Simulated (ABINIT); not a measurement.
# Quasiparticle gap of NaHO (R3m) in ABINIT, part 2 of 3

Wanted: ground state, empty states, screening and self-energy for NaHO (R3m).

ABINIT 10.8.3; LDA and many-body steps on it, plane waves. Known limits of the many-body steps: not at the basis limit; coarse k mesh.

So far. Step 2 (Ground state): The gap is direct, at Γ.

## Step 3: Bands along the symmetry lines

Level of this step: DFT, LDA, plane waves, norm-conserving pseudopotentials (ABINIT).

The cheap functional maps the bands first; the places of the edges decide which points the dearer methods must see.

run.abi

```
acell 3*1.0 Angstrom
rprim 
  1.905653384186 1.100229494321 2.540512334809
  -1.905653384186 1.100229494321 2.540512334809
  0.000000000000 -2.200458988704 2.540512334782
ntypat 3
znucl 11 1 8
natom 3
typat 1 2 3
xred 
  0.014030000000 0.014030000000 0.014030000000
  0.613306000000 0.613306000000 0.613306000000
  0.485869000000 0.485869000000 0.485869000000
pp_dirpath "pseudos"
pseudos "Na.upf, H.upf, O.upf"
ecut 38
iscf -2
irdden 1
kptopt 0
nkpt 59
kpt 
  0.00000000 0.00000000 0.00000000
  0.06250000 0.06250000 0.06250000
  0.12500000 0.12500000 0.12500000
  0.18750000 0.18750000 0.18750000
  0.25000000 0.25000000 0.25000000
  0.31250000 0.31250000 0.31250000
  0.37500000 0.37500000 0.37500000
  0.43750000 0.43750000 0.43750000
  0.50000000 0.50000000 0.50000000
  0.52603725 0.47396275 0.50000000
  0.55207450 0.44792550 0.50000000
  0.57811176 0.42188824 0.50000000
  0.60414901 0.39585099 0.50000000
  0.63018626 0.36981374 0.50000000
  0.65622351 0.34377649 0.50000000
  0.68226077 0.31773923 0.50000000
  0.70829802 0.29170198 0.50000000
  0.50000000 -0.29170198 0.29170198
  0.50000000 -0.25523923 0.25523923
  0.50000000 -0.21877649 0.21877649
  0.50000000 -0.18231374 0.18231374
  0.50000000 -0.14585099 0.14585099
  0.50000000 -0.10938824 0.10938824
  0.50000000 -0.07292550 0.07292550
  0.50000000 -0.03646275 0.03646275
  0.50000000 0.00000000 0.00000000
  0.43750000 0.00000000 0.00000000
  0.37500000 0.00000000 0.00000000
  0.31250000 0.00000000 0.00000000
  0.25000000 0.00000000 0.00000000
  0.18750000 0.00000000 0.00000000
  0.12500000 0.00000000 0.00000000
  0.06250000 0.00000000 0.00000000
  0.00000000 0.00000000 0.00000000
  0.04948137 -0.04948137 0.00000000
  0.09896275 -0.09896275 0.00000000
  0.14844412 -0.14844412 0.00000000
  0.19792550 -0.19792550 0.00000000
  0.24740687 -0.24740687 0.00000000
  0.29688824 -0.29688824 0.00000000
  0.34636962 -0.34636962 0.00000000
  0.39585099 -0.39585099 -0.00000000
  0.60414901 0.00000000 0.39585099
  0.59113038 0.00000000 0.40886962
  0.57811176 0.00000000 0.42188824
  0.56509313 0.00000000 0.43490687
  0.55207450 0.00000000 0.44792550
  0.53905588 0.00000000 0.46094412
  0.52603725 0.00000000 0.47396275
  0.51301863 0.00000000 0.48698137
  0.50000000 0.00000000 0.50000000
  0.43750000 0.00000000 0.43750000
  0.37500000 0.00000000 0.37500000
  0.31250000 0.00000000 0.31250000
  0.25000000 0.00000000 0.25000000
  0.18750000 0.00000000 0.18750000
  0.12500000 0.00000000 0.12500000
  0.06250000 0.00000000 0.06250000
  0.00000000 0.00000000 0.00000000
istwfk *1
nband 15
nbdbuf 2
tolwfr 1e-08
nstep 40
prtwf 0
prtvol 0
indata_prefix "in"
outdata_prefix "out"
tmpdata_prefix "tmp"
```

Command:

```sh
OMP_NUM_THREADS=1 mpirun -n 4 abinit run.abi > log
```

Numbers of over 12 decimals in the logs are rounded to 6 here.

Log:

```text
.Version 10.8.3 of ABINIT. v10.8.2 released Aug 2026.

 Symmetries : space group R3 m (#160); Bravais hR (rhombohedral)
[... echo of the input left out ...]
== DATASET  1 ==================================================================
-   mpi_nproc: 4, omp_nthreads: 1 (-1 if OMP is not activated)

--- !DatasetInfo
iteration_state: {dtset: 1, }
dimensions: {natom: 3, nkpt: 59, mband: 15, nsppol: 1, nspinor: 1, nspden: 1, mpw: 2432, }
cutoff_energies: {ecut:  38.0, pawecutdg:  -1.0, }
electrons: {nelect:   1.60000000E+01, charge:   0.00000000E+00, occopt:   1.00000000E+00, tsmear:   1.00000000E-02, }

 Real(R)+Recip(G) space primitive vectors, cartesian coordinates (Bohr,Bohr^-1):
 R(1)=  3.6011630  2.0791324  4.8008725  G(1)=  0.1388440  0.0801616  0.0694318
 R(2)= -3.6011630  2.0791324  4.8008725  G(2)= -0.1388440  0.0801616  0.0694318
 R(3)=  0.0000000 -4.1582648  4.8008725  G(3)=  0.0000000 -0.1603233  0.0694318
 Unit cell volume ucvol=  2.1567329E+02 bohr^3
 Angles (23,13,12)=  6.90815328E+01  6.90815328E+01  6.90815328E+01 degrees

 getcut: wavevector=  0.0000  0.0000  0.0000  ngfft=  36  36  36
         ecut(hartree)=     38.000   => boxcut(ratio)=   2.04363

--- Pseudopotential description ------------------------------------------------
- Na Generated using ONCVPSP code by D. R. Hamann
- 11.00000   9.00000  180309                  znucl, zion, pspdat
12 -1012 1 -1 1968                            pspcod,pspxc,lmax,lloc,mmax
     nproj     2     2     0
  pspatm : epsatm=    9.37365322
         --- l  ekb(1:nproj) -->
             0    2.664741   -0.674314
             1   -6.796556   -2.419774
 pspatm: atomic psp has been read  and splines computed

- H Generated using ONCVPSP code by D. R. Hamann
-  1.00000   1.00000  180309                  znucl, zion, pspdat
12 -1012 1 -1 1180                            pspcod,pspxc,lmax,lloc,mmax
     nproj     2     1     0
  pspatm : epsatm=    0.35439867
         --- l  ekb(1:nproj) -->
             0   -1.665338   -0.519510
             1   -0.275071
 pspatm: atomic psp has been read  and splines computed

- O Generated using ONCVPSP code by D. R. Hamann
-  8.00000   6.00000  201201                  znucl, zion, pspdat
12 -1012 2 -1 926                             pspcod,pspxc,lmax,lloc,mmax
     nproj     2     2     1
  pspatm : epsatm=    6.27558587
         --- l  ekb(1:nproj) -->
[...]
2   -1.033686
 pspatm: atomic psp has been read  and splines computed

--------------------------------------------------------------------------------

================================================================================
 prteigrs : about to open file out_EIG
 Non-SCF case, kpt    1 (  0.00000  0.00000  0.00000), residuals and eigenvalues=
  3.09E-09  4.49E-09  6.53E-09  1.60E-09  7.65E-09  6.53E-09  2.83E-09  5.31E-09
  2.21E-09  1.75E-09  7.84E-09  3.78E-09  6.25E-09  5.25E-09  8.24E-08
[...]
6.99E-09  2.74E-09  1.19E-09  3.90E-09  2.72E-09  3.04E-09  2.00E-08
[...]
Non-SCF case, kpt   58 (  0.06250  0.00000  0.06250), residuals and eigenvalues=
[...]
Non-SCF case, kpt   59 (  0.00000  0.00000  0.00000), residuals and eigenvalues=
[...]
-1.8105E+00 -7.9962E-01 -7.9962E-01 -7.9887E-01 -6.4460E-01 -1.4598E-01
 -2.5807E-02 -2.5807E-02  8.7194E-02  4.4655E-01  4.4655E-01  4.5892E-01
[...]
--- !ResultsGS
iteration_state: {dtset: 1, }
comment   : Summary of ground state results
lattice_vectors:
- [  3.6011630,   2.0791324,   4.8008725, ]
- [ -3.6011630,   2.0791324,   4.8008725, ]
- [  0.0000000,  -4.1582648,   4.8008725, ]
lattice_lengths: [   6.35134,    6.35134,    6.35134, ]
lattice_angles: [ 69.082,  69.082,  69.082, ] # degrees, (23, 13, 12)
lattice_volume:   2.1567329E+02
convergence: {deltae:  0.000E+00, res2:  0.000E+00, residm:  9.995E-09, diffor:  0.000E+00, }
etotal    :  -6.27573948E+01
entropy   :   0.00000000E+00
fermie    :  -2.58065891E-02
cartesian_stress_tensor: null
pressure_GPa: null
xred      :
- [  1.4030E-02,   1.4030E-02,   1.4030E-02, Na]
- [  6.1331E-01,   6.1331E-01,   6.1331E-01,  H]
- [  4.8587E-01,   4.8587E-01,   4.8587E-01,  O]
cartesian_forces: null
force_length_stats: {min: null, max: null, mean: null, }

 Integrated electronic density in atomic spheres:
 ------------------------------------------------
 Atom  Sphere_radius  Integrated_density
[...]
================================================================================

 ----iterations are completed or convergence reached----

 Mean square residual over all n,k,spin=   40.089E-10; max=  99.948E-10
 reduced coordinates (array xred) for    3 atoms
[...]
0.613306000000      0.613306000000      0.613306000000
       0.485869000000      0.485869000000      0.485869000000

 cartesian coordinates (angstrom) at end:
    1     -0.000000    -8.7e-13     0.106930
    2     -0.000000    -3.803e-11     4.674334
    3      0.000000    -3.012e-11     3.703069
 length scales=  1.889726125908  1.889726125908  1.889726125908 bohr
              =  1.000000000000  1.000000000000  1.000000000000 angstroms
 prteigrs : about to open file out_EIG
 Eigenvalues (hartree) for nkpt=  59  k points:
 kpt#   1, nband= 15, wtk=  1.00000, kpt=  0.0000  0.0000  0.0000 (reduced coord)
[...]
kpt#   2, nband= 15, wtk=  1.00000, kpt=  0.0625  0.0625  0.0625 (reduced coord)
[...]
kpt#   3, nband= 15, wtk=  1.00000, kpt=  0.1250  0.1250  0.1250 (reduced coord)
[...]
kpt#  58, nband= 15, wtk=  1.00000, kpt=  0.0625  0.0000  0.0625 (reduced coord)
  -1.81050   -0.79974   -0.79967   -0.79896   -0.64390   -0.14807   -0.02891   -0.02704
   0.09484    0.42754    0.44791    0.46854    0.59884    0.62853    0.64019
 kpt#  59, nband= 15, wtk=  1.00000, kpt=  0.0000  0.0000  0.0000 (reduced coord)
  -1.81051   -0.79962   -0.79962   -0.79887   -0.64460   -0.14598   -0.02581   -0.02581
   0.08719    0.44655    0.44655    0.45892    0.59542    0.63627    0.63627

== END DATASET(S) ==============================================================
================================================================================

 -outvars: echo values of variables after computation  --------
            nband          15
             nkpt          59
          spgroup         160
 [... the other variables as echoed above ...]

 Calculation completed.
```

The job ended after 7 s (4 MPI ranks of Intel Xeon Platinum 8488C (Sapphire Rapids), shared host; peak memory 0.3 GiB; 27 s of CPU time).

Numbers from this step:

| Item | Value |
| --- | --- |
| gap | 3.075 eV |
| k of the valence top | 0, 0, 0 |
| k of the conduction bottom | 0, 0, 0 |
| least direct gap | 3.075 eV |

The gap is 3.075 eV, as in the run before at this level.

The electronic bands at the labelled points (eV, zero at the top of the highest filled band; v1 is the highest filled band, c1 the lowest empty one):

| point | v4 | v3 | v2 | v1 | c1 | c2 | c3 | c4 |
| --- | --- | --- | --- | --- | --- | --- | --- | --- |
| Γ | -16.84 | -3.27 | 0.00 | 0.00 | 3.07 | 12.85 | 12.85 | 13.19 |
| T | -16.31 | -5.07 | -0.53 | -0.53 | 7.00 | 9.61 | 12.93 | 12.93 |
| H2 | -16.40 | -4.54 | -0.91 | -0.77 | 8.13 | 9.94 | 10.30 | 12.34 |
| jump to H0 | -16.40 | -4.54 | -0.91 | -0.77 | 8.13 | 9.94 | 10.30 | 12.34 |
| L | -16.50 | -4.06 | -1.34 | -0.10 | 6.18 | 8.92 | 13.59 | 14.61 |
| Γ | -16.84 | -3.27 | 0.00 | 0.00 | 3.07 | 12.85 | 12.85 | 13.19 |
| S0 | -16.46 | -4.32 | -1.04 | -0.62 | 7.75 | 9.44 | 9.99 | 13.67 |
| jump to S2 | -16.46 | -4.32 | -1.04 | -0.62 | 7.75 | 9.44 | 9.99 | 13.67 |
| F | -16.46 | -4.44 | -0.77 | -0.68 | 7.90 | 8.79 | 10.01 | 13.63 |
| Γ | -16.84 | -3.27 | 0.00 | 0.00 | 3.07 | 12.85 | 12.85 | 13.19 |

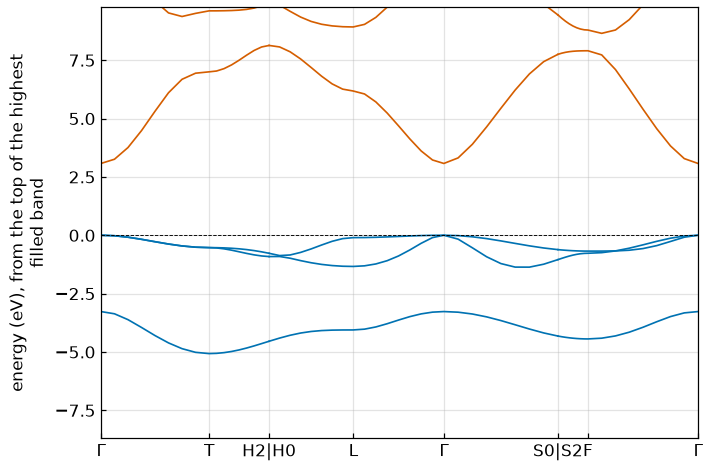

Electronic bands along the path; lines of filled and empty bands in two colours.

## Step 4: Empty states on the mesh, 4×4×4 mesh, 33 bands

The sums over transitions need many empty states on a uniform mesh; this step solves for them.

run.abi

```
acell 3*1.0 Angstrom
rprim 
  1.905653384186 1.100229494321 2.540512334809
  -1.905653384186 1.100229494321 2.540512334809
  0.000000000000 -2.200458988704 2.540512334782
ntypat 3
znucl 11 1 8
natom 3
typat 1 2 3
xred 
  0.014030000000 0.014030000000 0.014030000000
  0.613306000000 0.613306000000 0.613306000000
  0.485869000000 0.485869000000 0.485869000000
pp_dirpath "pseudos"
pseudos "Na.upf, H.upf, O.upf"
ecut 38
ngkpt 4 4 4
nshiftk 1
shiftk 0 0 0
kptopt 1
chksymbreak 0
iscf -2
irdden 1
istwfk *1
nband 33
nbdbuf 4
tolwfr 1e-09
nstep 60
prtvol 0
indata_prefix "in"
outdata_prefix "out"
tmpdata_prefix "tmp"
```

Log:

```text
.Version 10.8.3 of ABINIT. v10.8.2 released Aug 2026.

 Symmetries : space group R3 m (#160); Bravais hR (rhombohedral)
[... echo of the input left out ...]
== DATASET  1 ==================================================================
-   mpi_nproc: 4, omp_nthreads: 1 (-1 if OMP is not activated)

--- !DatasetInfo
iteration_state: {dtset: 1, }
dimensions: {natom: 3, nkpt: 13, mband: 33, nsppol: 1, nspinor: 1, nspden: 1, mpw: 2428, }
cutoff_energies: {ecut:  38.0, pawecutdg:  -1.0, }
electrons: {nelect:   1.60000000E+01, charge:   0.00000000E+00, occopt:   1.00000000E+00, tsmear:   1.00000000E-02, }

 Real(R)+Recip(G) space primitive vectors, cartesian coordinates (Bohr,Bohr^-1):
 R(1)=  3.6011630  2.0791324  4.8008725  G(1)=  0.1388440  0.0801616  0.0694318
 R(2)= -3.6011630  2.0791324  4.8008725  G(2)= -0.1388440  0.0801616  0.0694318
 R(3)=  0.0000000 -4.1582648  4.8008725  G(3)=  0.0000000 -0.1603233  0.0694318
 Unit cell volume ucvol=  2.1567329E+02 bohr^3
 Angles (23,13,12)=  6.90815328E+01  6.90815328E+01  6.90815328E+01 degrees

 getcut: wavevector=  0.0000  0.0000  0.0000  ngfft=  36  36  36
         ecut(hartree)=     38.000   => boxcut(ratio)=   2.04363

--- Pseudopotential description ------------------------------------------------
- Na Generated using ONCVPSP code by D. R. Hamann
- 11.00000   9.00000  180309                  znucl, zion, pspdat
12 -1012 1 -1 1968                            pspcod,pspxc,lmax,lloc,mmax
     nproj     2     2     0
  pspatm : epsatm=    9.37365322
         --- l  ekb(1:nproj) -->
             0    2.664741   -0.674314
             1   -6.796556   -2.419774
 pspatm: atomic psp has been read  and splines computed

- H Generated using ONCVPSP code by D. R. Hamann
-  1.00000   1.00000  180309                  znucl, zion, pspdat
12 -1012 1 -1 1180                            pspcod,pspxc,lmax,lloc,mmax
     nproj     2     1     0
  pspatm : epsatm=    0.35439867
         --- l  ekb(1:nproj) -->
             0   -1.665338   -0.519510
             1   -0.275071
 pspatm: atomic psp has been read  and splines computed

- O Generated using ONCVPSP code by D. R. Hamann
-  8.00000   6.00000  201201                  znucl, zion, pspdat
12 -1012 2 -1 926                             pspcod,pspxc,lmax,lloc,mmax
     nproj     2     2     1
  pspatm : epsatm=    6.27558587
         --- l  ekb(1:nproj) -->
[...]
2   -1.033686
 pspatm: atomic psp has been read  and splines computed

--------------------------------------------------------------------------------

================================================================================
 prteigrs : about to open file out_EIG
 Non-SCF case, kpt    1 (  0.00000  0.00000  0.00000), residuals and eigenvalues=
  7.89E-10  2.37E-10  6.99E-10  3.58E-10  2.00E-10  7.92E-10  1.38E-10  2.13E-10
  7.99E-10  1.66E-10  1.56E-10  4.71E-11  8.66E-10  2.05E-10  2.66E-10  1.31E-10
  3.45E-10  2.02E-10  2.27E-10  5.67E-10  2.40E-10  4.08E-10  8.18E-11  1.47E-10
[...]
2.30E-05
 -1.8105E+00 -7.9962E-01 -7.9962E-01 -7.9887E-01 -6.4460E-01 -1.4598E-01
 -2.5807E-02 -2.5807E-02  8.7194E-02  4.4655E-01  4.4655E-01  4.5892E-01
  5.9542E-01  6.3627E-01  6.3627E-01  7.0792E-01  7.0792E-01  8.2733E-01
  9.4200E-01  9.4200E-01  9.4787E-01  1.0656E+00  1.2688E+00  1.2688E+00
  1.2902E+00  1.3605E+00  1.4969E+00  1.5371E+00  1.5371E+00  1.7258E+00
[...]
prteigrs : prtvol=0 or 1, do not print more k-points.

--- !ResultsGS
iteration_state: {dtset: 1, }
comment   : Summary of ground state results
lattice_vectors:
- [  3.6011630,   2.0791324,   4.8008725, ]
- [ -3.6011630,   2.0791324,   4.8008725, ]
- [  0.0000000,  -4.1582648,   4.8008725, ]
lattice_lengths: [   6.35134,    6.35134,    6.35134, ]
lattice_angles: [ 69.082,  69.082,  69.082, ] # degrees, (23, 13, 12)
lattice_volume:   2.1567329E+02
convergence: {deltae:  0.000E+00, res2:  0.000E+00, residm:  9.948E-10, diffor:  0.000E+00, }
etotal    :  -6.27573948E+01
entropy   :   0.00000000E+00
fermie    :  -2.58065891E-02
cartesian_stress_tensor: null
pressure_GPa: null
xred      :
- [  1.4030E-02,   1.4030E-02,   1.4030E-02, Na]
- [  6.1331E-01,   6.1331E-01,   6.1331E-01,  H]
- [  4.8587E-01,   4.8587E-01,   4.8587E-01,  O]
cartesian_forces: null
force_length_stats: {min: null, max: null, mean: null, }

 Integrated electronic density in atomic spheres:
 ------------------------------------------------
 Atom  Sphere_radius  Integrated_density
[...]
================================================================================

 ----iterations are completed or convergence reached----

 Mean square residual over all n,k,spin=   34.989E-11; max=  99.485E-11
 reduced coordinates (array xred) for    3 atoms
[...]
0.613306000000      0.613306000000      0.613306000000
       0.485869000000      0.485869000000      0.485869000000

 cartesian coordinates (angstrom) at end:
    1     -0.000000    -8.7e-13     0.106930
    2     -0.000000    -3.803e-11     4.674334
    3      0.000000    -3.012e-11     3.703069
 length scales=  1.889726125908  1.889726125908  1.889726125908 bohr
              =  1.000000000000  1.000000000000  1.000000000000 angstroms
 prteigrs : about to open file out_EIG
 Eigenvalues (hartree) for nkpt=  13  k points:
 kpt#   1, nband= 33, wtk=  0.01563, kpt=  0.0000  0.0000  0.0000 (reduced coord)
[...]
0.70792    0.82733    0.94200    0.94200    0.94787    1.06558    1.26880    1.26880
   1.29021    1.36053    1.49689    1.53709    1.53709    1.72584    1.72584    1.74789
   1.74790
 prteigrs : prtvol=0 or 1, do not print more k-points.

== END DATASET(S) ==============================================================
================================================================================

 -outvars: echo values of variables after computation  --------
            nband          33
             nkpt          13
          spgroup         160
 [... the other variables as echoed above ...]

 Calculation completed.
```

Elapsed: 5.4 s, on 4 MPI ranks; peak memory 0.29 GiB.

Numbers from this step:

```
gap                                                           : 3.075 eV
k of the valence top                                          : 0, 0, 0
k of the conduction bottom                                    : 0, 0, 0
least direct gap                                              : 3.075 eV
k points computed                                             : 13
lowest point of the top converged band, above the valence top : 39.31 eV
```

On this mesh the gap is 3.075 eV.

## Step 5: Screening, 4×4×4 mesh, 29 bands, screening to 106.1 eV

The RPA dielectric matrix is built and inverted for each q.

This step: RPA screening on LDA, plane waves, norm-conserving pseudopotentials.

Changes to run.abi since step 4:

```diff
@@ -21,10 +21,11 @@
 chksymbreak 0
-iscf -2
-irdden 1
 istwfk *1
-nband 33
-nbdbuf 4
-tolwfr 1e-09
-nstep 60
-prtvol 0
+occopt 1
+irdwfk 1
+optdriver 3
+nband 29
+ecuteps 3.9
+inclvkb 2
+awtr 1
+symchi 1
 indata_prefix "in"
```

Log:

```text
.Version 10.8.3 of ABINIT. v10.8.2 released Aug 2026.

 Symmetries : space group R3 m (#160); Bravais hR (rhombohedral)
[... echo of the input left out ...]
== DATASET  1 ==================================================================
-   mpi_nproc: 4, omp_nthreads: 1 (-1 if OMP is not activated)

--- !DatasetInfo
iteration_state: {dtset: 1, }
dimensions: {natom: 3, nkpt: 13, mband: 29, nsppol: 1, nspinor: 1, nspden: 1, mpw: 2428, }
cutoff_energies: {ecut:  38.0, pawecutdg:  -1.0, }
electrons: {nelect:   1.60000000E+01, charge:   0.00000000E+00, occopt:   1.00000000E+00, tsmear:   1.00000000E-02, }

 SCREENING: Calculation of the susceptibility and dielectric matrices

 Based on a program developped by R.W. Godby, V. Olevano, G. Onida, and L. Reining.
 Incorporated in ABINIT by V. Olevano, G.-M. Rignanese, and M. Torrent.
.Using double precision arithmetic ; gwpc =  8

[... cell and pseudopotentials left out ...]
--------------------------------------------------------------------------------

 ==== K-mesh for the wavefunctions ====
 Number of points in the irreducible wedge :    13
[... list of points left out ...]
 Together with  6 symmetry operations and time-reversal symmetry
 yields    64 points in the full Brillouin Zone.

 ==== Q-mesh for the screening function ====
 Number of points in the irreducible wedge :    13
[... list of points left out ...]
 Together with  6 symmetry operations and time-reversal symmetry
 yields    64 points in the full Brillouin Zone.

 setmesh: FFT mesh size selected  =    24x   24x   24
          total number of points  =        13824

 vcoul_init : cutoff-mode = AUXILIARY_FUNCTION
 q-points for optical limit:   1
     1)      0.000010    0.000020    0.000030

- screening: taking advantage of time-reversal symmetry
- Maximum band index for partially occupied states nbvw = 8
- Remaining bands to be divided among processors   nbcw = 21
- Number of bands treated by each node ~5

 Number of electrons calculated from density =   16.0000; Expected =   16.0000
 average of density, n =  0.074186
 r_s =    1.4764
 omega_plasma =   26.2735 [eV]

 calculating chi0 at frequencies [eV] :
  1    0.000000E+00    0.000000E+00
  2    0.000000E+00    2.627347E+01

--------------------------------------------------------------------------------
  q-point number  1        q = ( 0.000000, 0.000000, 0.000000) [r.l.u.]
--------------------------------------------------------------------------------
[... chi0 elements left out ...]
 For q-point:  0.000010 0.000020 0.000030
  dielectric constant =   2.3505
  dielectric constant without local fields =   2.5605

  Average fulfillment of the sum rule on Im[epsilon] for q-point    1 :     26.43  [%]
[... wings left out ...]
  q-point number  2        q = ( 0.250000, 0.000000, 0.000000) [r.l.u.]
--------------------------------------------------------------------------------
[... chi0 elements left out ...]
  Average fulfillment of the sum rule on Im[epsilon] for q-point    2 :     42.95  [%]

 [... 11 further q-points ...]
```

Wall time 7 s (4 MPI ranks); peak memory 0.47 GiB; 27 s of CPU time.

This step gave:

```
ε∞ with local fields, on this mesh, along the program's q direction : 2.350
the same without local fields                                       : 2.561
plasma frequency                                                    : 26.27 eV
plane waves in the screening matrix                                 : 77
```

Local fields lower ε∞ by 8 %. On a Γ-centred mesh this coarse the value itself is usually too large, while a short band sum pulls it down.

[end of part 2 of 3]

[Paths, hosts, dates, memory and timing lines, banners, echoed tables and standing remarks are left out of the program output.]

[Logs are printed without paths, hosts, clocks, repeated set-up lines and the standing remarks that a program may print on its own settings, such as how far it seeks lower states.]

[Runs of the session that timed out or met a known fault of the program may be left out.]

[Hosts, paths, dates, database ids (printed as entryN), source tags and the programs' standing remarks are cut or masked in the printed files.]

[G0W0 gaps are taken among the corrected bands and points alone; a level outside them can change the order at an edge.]

[Where the unnamed code stands beside ABINIT at settings called matched, ABINIT's density can come from a denser mesh and the files from another edition; pairs whose starting gaps differed by over 0.03 eV were left out, so agreement reads better than it is.]
